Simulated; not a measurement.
# Geometry relaxation, with input and output: IrS$_{3}$ (part 1 of 3)

System: IrS$_{3}$ (P2₁/m, 8 atoms in the cell).
Method: DFT PBEsol, scalar-relativistic, plane waves, PAW, no spin polarisation.

The structure was made by swapping elements on the sites of another compound; it need not be a known phase. It belongs to a series of runs on one base structure; here: Hf -> Ir on all its sites, cell and atoms relaxed.

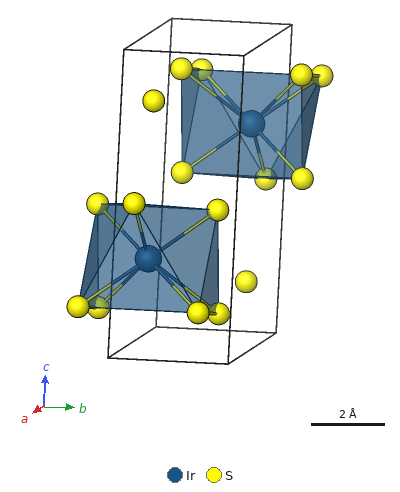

Figure 1. The starting structure (polyhedral view of the cell of the calculation, seen slightly off an axis; polyhedra are completed across the faces of the cell). An atom can appear more than once, as a periodic image.

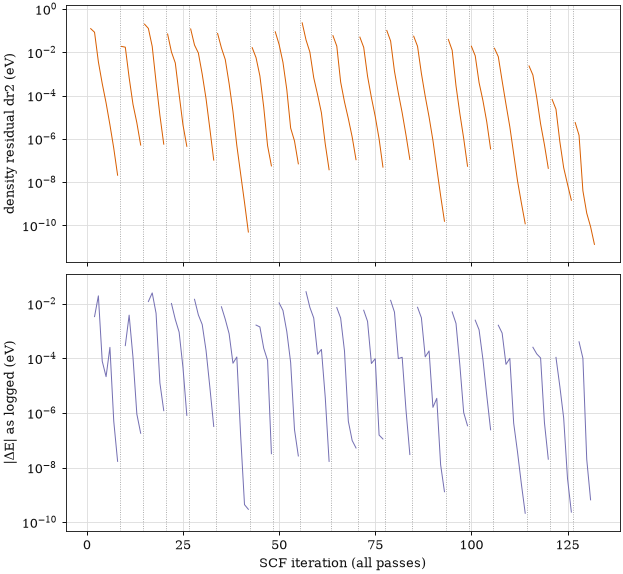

Figure 2. Convergence of the self-consistent field: density residual dr2 and size of the energy change against the SCF iteration. The dotted lines part the SCF passes of the relaxation: geometry steps, rejected trials and re-solves on a re-selected basis. The 19 passes take 6 to 9 iterations each, 132 in all.

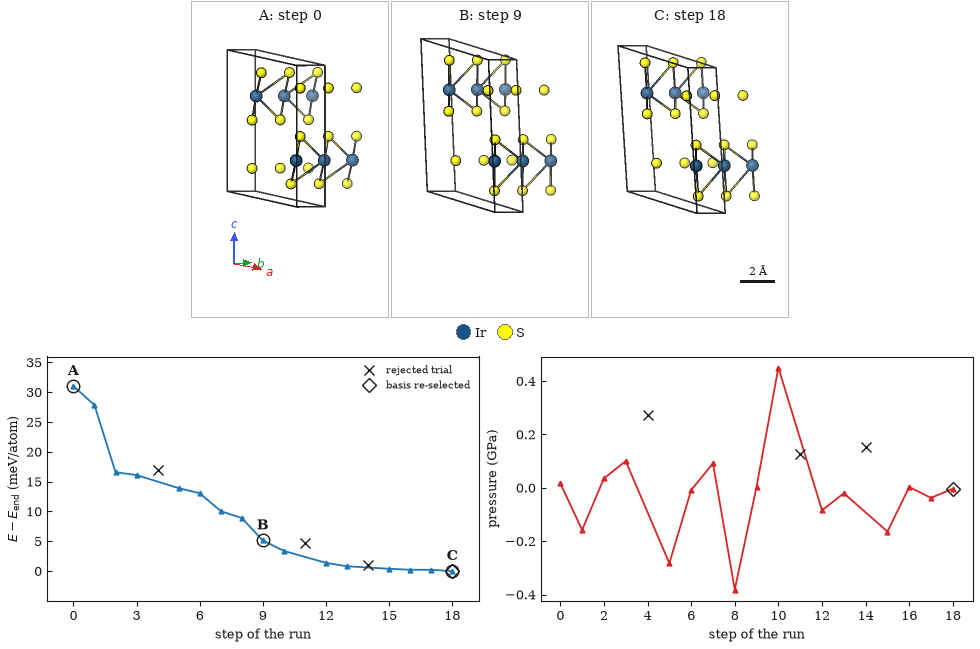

Figure 3. Frames of the relaxation (ball-and-stick view of the cell of the calculation, repeated 1 × 3 × 1, seen at an oblique angle) above the curves, on which the letters mark them (the first geometry is step 0 here and step 1 in the log).

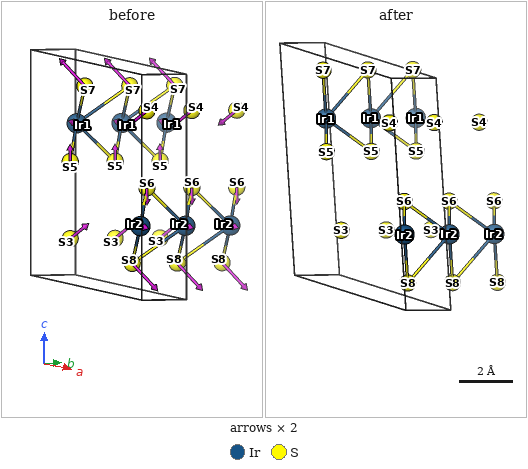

Figure 4. Before (left) and after (right) the relaxation, at one scale (ball-and-stick view of the cell of the calculation, repeated 1 × 3 × 1, seen at an oblique angle). The pink arrows give the displacements (without the part carried along by the change of the cell), magnified 2 times. The energy falls by 30.8 meV per atom in 17 geometry steps. The largest force component goes from 0.24 to 0.004 eV/Å. The pressure goes from 0.02 to 0.00 GPa. The line search rejected the trial steps at points 4, 11, 14 (counted from 0) and went back. The largest moves relative to the cell, 0.78 Å, are those of S7 and S8. Largest moves by element: S 0.78 Å, Ir 0.20 Å. Cell: a 4.938 → 5.042 Å (+2.1 %), b 3.463 → 3.458 Å (−0.1 %), c 8.571 → 8.844 Å (+3.2 %), β 100.9° → 109.5°. Volume +1.0 %. Among the contacts that change: S3–S8 2.137 → 2.073 Å, Ir1–S7 2.612 → 2.667 Å, Ir1–S6 2.334 → 2.322 Å, Ir1–S5 2.363 → 2.354 Å. Among the angles that change: Ir1–S4–S7 70.4° → 73.4°, Ir1–S7–Ir1 83.0° → 80.8°. The space group stays P2_1/m (No. 11). A last SCF at the same geometry on a re-selected plane-wave basis shifts the energy by −0.2 meV per atom. (Atoms are counted from 1 in the order of the input.)

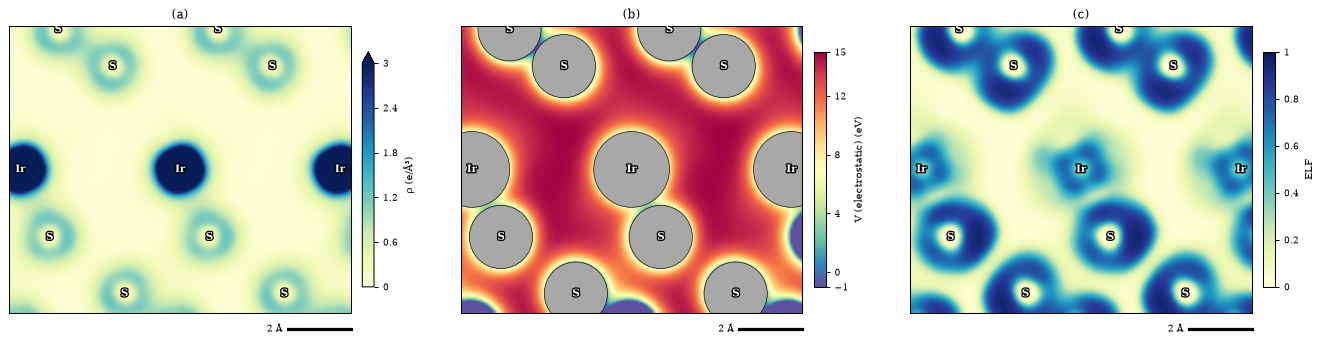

Figure 5. (a) valence charge density (pseudo); (b) electrostatic potential (local pseudopotential plus Hartree) felt by an electron; (c) electron localisation function on the (010) plane of the conventional cell. Grey discs, where drawn, cover atomic cores. The section cuts through Ir and S sites. S–S (2.07 Å): ρ at the midpoint is about 0.96 e/Å³, a local maximum along the line; the ELF peaks at about 0.75 between the atoms (a shared electron pair). Ir–S (2.32 Å): ρ is about 0.77 e/Å³ halfway; the ELF is about 0.50 at the midpoint. Away from the nuclei the density in this plane falls to 0.02 e/Å³ at its lowest. The strong features right at Ir lie inside the PAW spheres (semicore, d or f shells) and say nothing about bonding. Outside the cores the potential energy rises away from the atoms and is highest about 2.2 Å from the nearest atoms; outside the discs it spans about 16 eV, and its zero is arbitrary. In a PAW calculation such maps are meaningful between the atoms, not at the nuclei.

The input and output of the run follow.

Input file
```yaml
crystal:
  lattice:
    - [4.935877689, 0.0, -0.1342961585]
    - [0.0, 3.4629903101, 0.0]
    - [-1.3983727933, 0.0, 8.4566390935]
  atoms:
    - { symbol: Ir, position: [0.111618308, 0.75, 0.6845952491] }
    - { symbol: Ir, position: [0.888381692, 0.25, 0.3154047509] }
    - { symbol: S, position: [1.0528228593, 0.75, 0.1666787636] }
    - { symbol: S, position: [-0.0528228593, 0.25, 0.8333212364] }
    - { symbol: S, position: [0.2559790603, 0.25, 0.5314532818] }
    - { symbol: S, position: [0.7440209397, 0.75, 0.4685467182] }
    - { symbol: S, position: [0.3880476315, 0.25, 0.8809918371] }
    - { symbol: S, position: [0.6119523685, 0.75, 0.1190081629] }
basis:
  ecutwfc: 420
kpoints:
  mp_grid: { grid: [8, 10, 4] }
hamiltonian:
  xc: pbesol
scf:
  occupations: { method: gaussian, width: 0.1 }
output:
  forces: true
  stress: true
  eigenvalues: true
  write_density: true
  write_potential: true
  elf: true
  volumetric_format: npy
relax:
  adjacent_minimum: "off"
  f_tol: 0.01
  max_steps: 60
  cell: { stress_tol: 0.1 }
```

Launched with:
```bash
dft run input.yaml --threads 2 --pin off --max-ram 5120MiB --backend cpu --events-out ev --progress --plain --runs-dir out
```

Output
```
Engine: dft, x86_64-unknown-linux-gnu
Pseudopotentials: kind: paw
Pseudopotential: Ir, paw, valence charge 17, recommended cutoff 420 eV (normal), Ir.paw
Pseudopotential: S, paw, valence charge 6, recommended cutoff 420 eV (normal), S.paw
Functional definition: PBEsol
  exchange = pbesol_x
  correlation = pbesol_c
Crystal: 8 atoms, lattice volume = 143.898 Å³
Basis set: ecut = 420 eV, 2809 PW (Γ), exchange–correlation on 72×48×120 points (8 copies of the dense FFT grid, shifted against one another)
Bands: 43, of which v1, the nominal top of the filled ones, is band 35 counted from 1 (34 counted from 0)
Symmetry: 4 space group operations
Space group: P21/m (ITA 11), of the structure as read, at distance tolerance 5.2e-5 Å
k-points: 108 of 320
Non-local potential: Ir, projectors of the file, l = 0: 3, l = 1: 2, l = 2: 2, l = 3: 1
Non-local potential: S, projectors of the file, l = 0: 2, l = 1: 2, l = 2: 2
PAW form: soft (Blöchl's): semilocal exchange-correlation on the pseudo side does not see the compensation charge
PAW frozen core: Ir, regenerated for the run's functional, and the local potential with it (the file was generated under x = pbe(κ = 0.804, μ = 0.2195149727645171), c = pbe(β = 0.06672455060314922))
PAW frozen core: S, regenerated for the run's functional, and the local potential with it (the file was generated under x = pbe(κ = 0.804, μ = 0.2195149727645171), c = pbe(β = 0.06672455060314922))
PAW one-centre angular grid: Ir, 590 points (default); XC on 64 Gauss nodes
PAW one-centre angular grid: S, 110 points (default); XC on 64 Gauss nodes
Initial density: superposition of atomic densities (neutral atoms: chi_scale 0, normalization atom), corrected by the library's trained network
Initial wavefunctions: pseudopotential atomic-orbital guess
Functional: x = pbesol(κ = 0.804, μ = 0.12345679012345678), c = pbesol(β = 0.046)
SCF iter   1: F=—  HF=-28907.471855 eV  |F-HF|=—  |Δ(HF+E_count)|=         —  Δρ=8.39e-3  dr2=1.24e-1  ethr=1.77e-3  ⟨swp⟩=6.6  Hψ=18821  notcnv=0
preconditioner: auto → LDOS  [metal: Δε(μ)=0.008 eV  Ē_g=8.368 eV  σ=0.100 eV  W_gap=0.04  n_scr=36 (ndim 8)  ℏωp=22.7 eV  f_vac=0.014  D(μ)=2.40/eV (n_scr^D=10)  β→1.0]
SCF iter   2: F=—  HF=-28907.468485 eV  |F-HF|=—  |Δ(HF+E_count)|=   3.37e-3  Δρ=6.36e-3  dr2=8.45e-2  ethr=1.77e-4  ⟨swp⟩=2.0  Hψ=9038  notcnv=0  defer=154
preconditioner: auto → Kerker (q_TF=auto, 2.420 Å⁻¹)  [metal: Δε(μ)=0.005 eV  Ē_g=8.374 eV  σ=0.100 eV  W_gap=0.03  n_scr=36 (ndim 8)  ℏωp=22.7 eV  f_vac=0.010  D(μ)=2.55/eV (n_scr^D=12)  β→0.5]
SCF iter   3: F=—  HF=-28907.449045 eV  |F-HF|=—  |Δ(HF+E_count)|=   1.94e-2  Δρ=1.31e-3  dr2=3.62e-3  ethr=1.21e-4  ⟨swp⟩=2.0  Hψ=6567  notcnv=0  defer=154
SCF iter   4: F=—  HF=-28907.448967 eV  |F-HF|=—  |Δ(HF+E_count)|=   7.87e-5  Δρ=3.30e-4  dr2=3.59e-4  ethr=5.17e-6  ⟨swp⟩=2.6  Hψ=7270  notcnv=0  defer=154
SCF iter   5: F=—  HF=-28907.448988 eV  |F-HF|=—  |Δ(HF+E_count)|=   2.13e-5  Δρ=9.35e-5  dr2=4.62e-5  ethr=5.12e-7  ⟨swp⟩=2.1  Hψ=6856  notcnv=0  defer=154
SCF iter   6: F=—  HF=-28907.449240 eV  |F-HF|=—  |Δ(HF+E_count)|=   2.52e-4  Δρ=3.09e-5  dr2=4.49e-6  ethr=6.60e-8  ⟨swp⟩=2.5  Hψ=6894  notcnv=0  defer=153
SCF iter   7: F=—  HF=-28907.449240 eV  |F-HF|=—  |Δ(HF+E_count)|=   4.93e-7  Δρ=9.44e-6  dr2=3.66e-7  ethr=6.42e-9  ⟨swp⟩=2.0  Hψ=6437  notcnv=0  defer=153
SCF iter   8: F=-28907.449240 eV  HF=-28907.449240 eV  |F-HF|=3.26e-9  |Δ(HF+E_count)|=   1.68e-8  Δρ=2.59e-6  dr2=2.09e-8  ethr=1.43e-10  ⟨swp⟩=13.0  Hψ=31448  notcnv=0
SCF 1 converged in 8 iterations: F = -28907.449240 eV  dr2 = 2.09e-8
  greatest PAW one-centre occupation: 1.000 electrons in one spin orbital (limit 2), on the Ir atom at site 1 (counted from 0), in its partial waves of l = 0
relax step   1: F+E_penalty+E_count = -28907.44924032 eV  Δ(F+E_penalty+E_count) = +0.000e0 eV  max|allowed force component| = 2.442e-1 eV/Å  Δτ_max = 0.0000 Å  P = +0.017 GPa  Ω = 143.898 Å³  (8 SCF iters, dr2 threshold 1.00e-7 eV, accepted)
Crystal: 8 atoms, lattice volume = 145.915 Å³
Basis set: ecut = 420 eV, 2855 PW (Γ), exchange–correlation on 72×48×120 points (8 copies of the dense FFT grid, shifted against one another)
Initial density: handed on by an earlier stage of this run
Initial wavefunctions: those handed on with the density
iter 1 solved again at ethr=2.70e-5 eV; its pass at ethr=3.10e-3 eV (dr2=1.89e-2 eV) is discarded
SCF iter   1: F=—  HF=-28907.478210 eV  |F-HF|=—  |Δ(HF+E_count)|=         —  Δρ=5.44e-3  dr2=1.87e-2  ethr=2.70e-5  ⟨swp⟩=1.1  Hψ=21201  notcnv=0
preconditioner: auto → LDOS  [metal: Δε(μ)=0.007 eV  Ē_g=8.346 eV  σ=0.100 eV  W_gap=0.04  n_scr=36 (ndim 8)  ℏωp=22.6 eV  f_vac=0.010  D(μ)=2.41/eV (n_scr^D=10)  β→1.0]
SCF iter   2: F=—  HF=-28907.478502 eV  |F-HF|=—  |Δ(HF+E_count)|=   2.92e-4  Δρ=1.91e-3  dr2=1.73e-2  ethr=2.68e-5  ⟨swp⟩=2.0  Hψ=7356  notcnv=0
preconditioner: auto → Kerker (q_TF=auto, 2.414 Å⁻¹)  [metal: Δε(μ)=0.020 eV  Ē_g=8.340 eV  σ=0.100 eV  W_gap=0.11  n_scr=36 (ndim 8)  ℏωp=22.6 eV  f_vac=0.010  D(μ)=2.40/eV (n_scr^D=10)  β→0.5]
SCF iter   3: F=—  HF=-28907.474694 eV  |F-HF|=—  |Δ(HF+E_count)|=   3.81e-3  Δρ=1.02e-3  dr2=6.72e-4  ethr=2.47e-5  ⟨swp⟩=2.0  Hψ=6717  notcnv=0
SCF iter   4: F=—  HF=-28907.474802 eV  |F-HF|=—  |Δ(HF+E_count)|=   1.08e-4  Δρ=1.24e-4  dr2=3.94e-5  ethr=9.59e-7  ⟨swp⟩=2.4  Hψ=7394  notcnv=0
SCF iter   5: F=—  HF=-28907.474802 eV  |F-HF|=—  |Δ(HF+E_count)|=   9.13e-7  Δρ=3.32e-5  dr2=5.56e-6  ethr=5.63e-8  ⟨swp⟩=2.3  Hψ=6833  notcnv=0
SCF iter   6: F=-28907.474801 eV  HF=-28907.474802 eV  |F-HF|=2.27e-7  |Δ(HF+E_count)|=   1.80e-7  Δρ=9.54e-6  dr2=5.18e-7  ethr=1.14e-9  ⟨swp⟩=10.8  Hψ=34642  notcnv=0
SCF 2 converged in 6 iterations: F = -28907.474801 eV  dr2 = 5.18e-7
[... from here on the iterations of each SCF are left out, up to the last one ...]
relax step   2: F+E_penalty+E_count = -28907.47480149 eV  Δ(F+E_penalty+E_count) = -2.556e-2 eV  max|allowed force component| = 2.915e-1 eV/Å  Δτ_max = 0.0552 Å  P = -0.158 GPa  Ω = 145.915 Å³  energy of the carried Pulay correction = -2.588e-4 eV  (6 SCF iters, dr2 threshold 8.00e-7 eV, accepted)
Crystal: 8 atoms, lattice volume = 152.977 Å³
Basis set: ecut = 420 eV, 3005 PW (Γ), exchange–correlation on 72×48×120 points (8 copies of the dense FFT grid, shifted against one another)
preconditioner: auto → LDOS  [metal: Δε(μ)=0.006 eV  Ē_g=8.342 eV  σ=0.100 eV  W_gap=0.03  n_scr=36 (ndim 8)  ℏωp=22.1 eV  f_vac=0.023  D(μ)=2.55/eV (n_scr^D=12)  β→1.0]
SCF 3 converged in 6 iterations: F = -28907.564738 eV  dr2 = 5.68e-7
relax step   3: F+E_penalty+E_count = -28907.56473782 eV  Δ(F+E_penalty+E_count) = -8.994e-2 eV  max|allowed force component| = 1.893e-1 eV/Å  Δτ_max = 0.1689 Å  P = +0.035 GPa  Ω = 152.977 Å³  energy of the carried Pulay correction = -1.137e-3 eV  (6 SCF iters, dr2 threshold 8.00e-7 eV, accepted)
Crystal: 8 atoms, lattice volume = 156.882 Å³
Basis set: ecut = 420 eV, 3075 PW (Γ), exchange–correlation on 72×48×120 points (8 copies of the dense FFT grid, shifted against one another)
preconditioner: auto → LDOS  [metal: Δε(μ)=0.023 eV  Ē_g=8.339 eV  σ=0.100 eV  W_gap=0.13  n_scr=36 (ndim 8)  ℏωp=21.8 eV  f_vac=0.038  D(μ)=2.60/eV (n_scr^D=12)  β→1.0]
SCF 4 converged in 6 iterations: F = -28907.568601 eV  dr2 = 4.52e-7
relax step   4: F+E_penalty+E_count = -28907.56860120 eV  Δ(F+E_penalty+E_count) = -3.863e-3 eV  max|allowed force component| = 2.804e-1 eV/Å  Δτ_max = 0.0881 Å  P = +0.100 GPa  Ω = 156.882 Å³  energy of the carried Pulay correction = -1.606e-3 eV  (6 SCF iters, dr2 threshold 8.00e-7 eV, accepted)
Crystal: 8 atoms, lattice volume = 156.796 Å³
Basis set: ecut = 420 eV, 3051 PW (Γ), exchange–correlation on 72×48×120 points (8 copies of the dense FFT grid, shifted against one another)
preconditioner: auto → LDOS  [metal: Δε(μ)=0.031 eV  Ē_g=8.342 eV  σ=0.100 eV  W_gap=0.17  n_scr=36 (ndim 8)  ℏωp=21.8 eV  f_vac=0.046  D(μ)=2.53/eV (n_scr^D=12)  β→1.0]
SCF 5 converged in 7 iterations: F = -28907.561514 eV  dr2 = 1.04e-7
relax step   5: F+E_penalty+E_count = -28907.56151416 eV  Δ(F+E_penalty+E_count) = +7.087e-3 eV  max|allowed force component| = 2.562e-1 eV/Å  Δτ_max = 0.1141 Å  P = +0.272 GPa  Ω = 156.796 Å³  energy of the carried Pulay correction = -1.595e-3 eV  (7 SCF iters, dr2 threshold 8.00e-7 eV, rejected (line search))
```

The PBEsol cell relaxation behind this (8 atoms in its input) took 4.8 min on 2 threads of Intel Xeon Platinum 8488C (Sapphire Rapids), with a peak memory of 0.81 GiB. The host was shared with other jobs. The program was a development build.
